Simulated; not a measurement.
# Single-point calculation, with input and output: C₆H₁₈N₄W

The run: single-point calculation of C₆H₁₈N₄W (WN(NMe2)3). Method and program: RKS PBE/def2-TZVP.

Some settings of this run were made unusual or wrong on purpose. The geometry comes from this level: PBE-D4/def2-SVP.

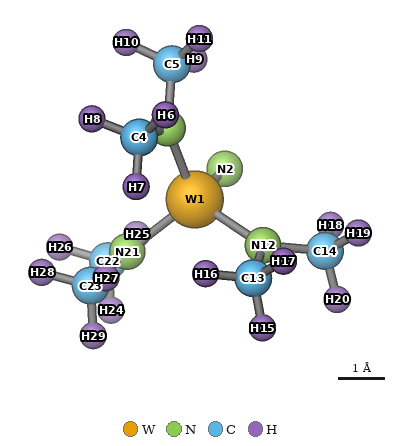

Fig. 1: The structure (ball-and-stick view, seen at a tilt; atoms are numbered from 1 in the order of the input). Sticks mark near contacts. Bond lengths as drawn: C–H 1.10 to 1.12 Å, C–N 1.45 Å and N–W 1.69 to 1.98 Å.

Input file
```yaml
crystal:
  periodic: [false, false, false]
  atoms:
    - {symbol: W, position_ang: [-0.092303, 0.060163, 0.654751]}
    - {symbol: N, position_ang: [-0.321254, 0.209019, 2.321828]}
    - {symbol: N, position_ang: [1.876755, -0.047332, 0.436297]}
    - {symbol: C, position_ang: [2.449105, -0.178066, -0.893681]}
    - {symbol: C, position_ang: [2.892104, -0.013881, 1.476113]}
    - {symbol: H, position_ang: [3.129639, 0.673449, -1.135929]}
    - {symbol: H, position_ang: [1.662505, -0.199901, -1.678432]}
    - {symbol: H, position_ang: [3.043046, -1.117909, -0.998180]}
    - {symbol: H, position_ang: [2.418082, 0.088180, 2.468909]}
    - {symbol: H, position_ang: [3.507417, -0.945858, 1.470400]}
    - {symbol: H, position_ang: [3.594493, 0.841573, 1.327907]}
    - {symbol: N, position_ang: [-0.900520, 1.704159, -0.108014]}
    - {symbol: C, position_ang: [-0.890024, 1.912211, -1.546818]}
    - {symbol: C, position_ang: [-1.537941, 2.798503, 0.605512]}
    - {symbol: H, position_ang: [-1.923867, 2.007821, -1.957870]}
    - {symbol: H, position_ang: [-0.404657, 1.066590, -2.080034]}
    - {symbol: H, position_ang: [-0.334196, 2.839215, -1.827248]}
    - {symbol: H, position_ang: [-1.526978, 2.602805, 1.692848]}
    - {symbol: H, position_ang: [-1.013909, 3.765833, 0.413502]}
    - {symbol: H, position_ang: [-2.597592, 2.931326, 0.278855]}
    - {symbol: N, position_ang: [-1.048438, -1.610276, 0.172267]}
    - {symbol: C, position_ang: [-1.778274, -2.506256, 1.054309]}
    - {symbol: C, position_ang: [-1.063689, -2.059003, -1.210438]}
    - {symbol: H, position_ang: [-2.848188, -2.594363, 0.746564]}
    - {symbol: H, position_ang: [-1.741013, -2.132767, 2.093326]}
    - {symbol: H, position_ang: [-1.346300, -3.535759, 1.031338]}
    - {symbol: H, position_ang: [-0.500485, -1.366623, -1.873108]}
    - {symbol: H, position_ang: [-0.599955, -3.068749, -1.322464]}
    - {symbol: H, position_ang: [-2.103563, -2.124125, -1.612520]}
basis:
  gaussian: {orbitals: def2-TZVP, final_grid: {core_spheres: 1, valence_spheres: 1, degree: 3}}
hamiltonian: {xc: {name: PBE}}
```

Launched with:
```bash
dft run in.yaml --threads 2 --pin off --events-out ev --progress --plain --max-ram 20480MiB --backend cuda --devices 0, --max-vram 18GiB
```

Log
```
Functional definition: PBE
  name "PBE"
  cite "Perdew, Burke & Ernzerhof, Phys. Rev. Lett. 77, 3865 (1996) doi:10.1103/PhysRevLett.77.3865"
  parent pbe
  parameter kappa = 0.804
  parameter beta = 0.06672455060314922
  exchange = pbe_x(kappa = kappa, mu = beta*pi^2/3)
  correlation = pbe_c(beta = beta)
2816 factors; their error is unknown
mean field evaluation 1: about -14243.4640 eV, gradient 1.5e2 eV
mean field evaluation 2: about -13955.3572 eV, gradient 3.6e2 eV
mean field evaluation 4: about -14272.6534 eV, gradient 1.0e2 eV
mean field evaluation 8: about -14293.7066 eV, gradient 7.0e0 eV
mean field evaluation 16: about -14628.1058 eV, gradient 1.1e2 eV
mean field evaluation 32: about -14830.7205 eV, gradient 3.6e0 eV
a density is far from that of the atoms, so the factors are made again for it
5004 factors; integrals over basis functions are off by at most 1.5e-4 eV
mean field evaluation 64: about -13857.6944 eV, gradient 2.8e2 eV
mean field evaluation 96: about -14830.7289 eV, gradient 2.6e-5 eV
mean field -14830.72890270 eV, -545.0192345452 hartree, gradient 1.3e-5 eV, S^2 0.000000; 0 other end points of the search recorded, 0 dependent functions left out
reference -14830.72913032 eV, -545.0192429100 hartree; 48, 48 occupied and 410, 410 virtual orbitals, 5004 factors
Total energy: -14830.72913032 eV, -545.0192429100 hartree
```

What the run reported

- outcome: converged
- total energy: −14830.7291 eV
- SCF solution under orbital rotations: stable
- hardware: 2 CPU threads and a GPU, shared host
- wall time: 30 s (CPU time 26 s)
- peak memory: 1.6 GiB

What went wrong

This input holds a deliberate fault: grid. The program still converged; that alone doesn't make its numbers results for the intended system.

Hardware used: one NVIDIA H100 GPU, with 2 threads of AMD EPYC 7R13. The machine and GPU were shared, and the program was a development build.
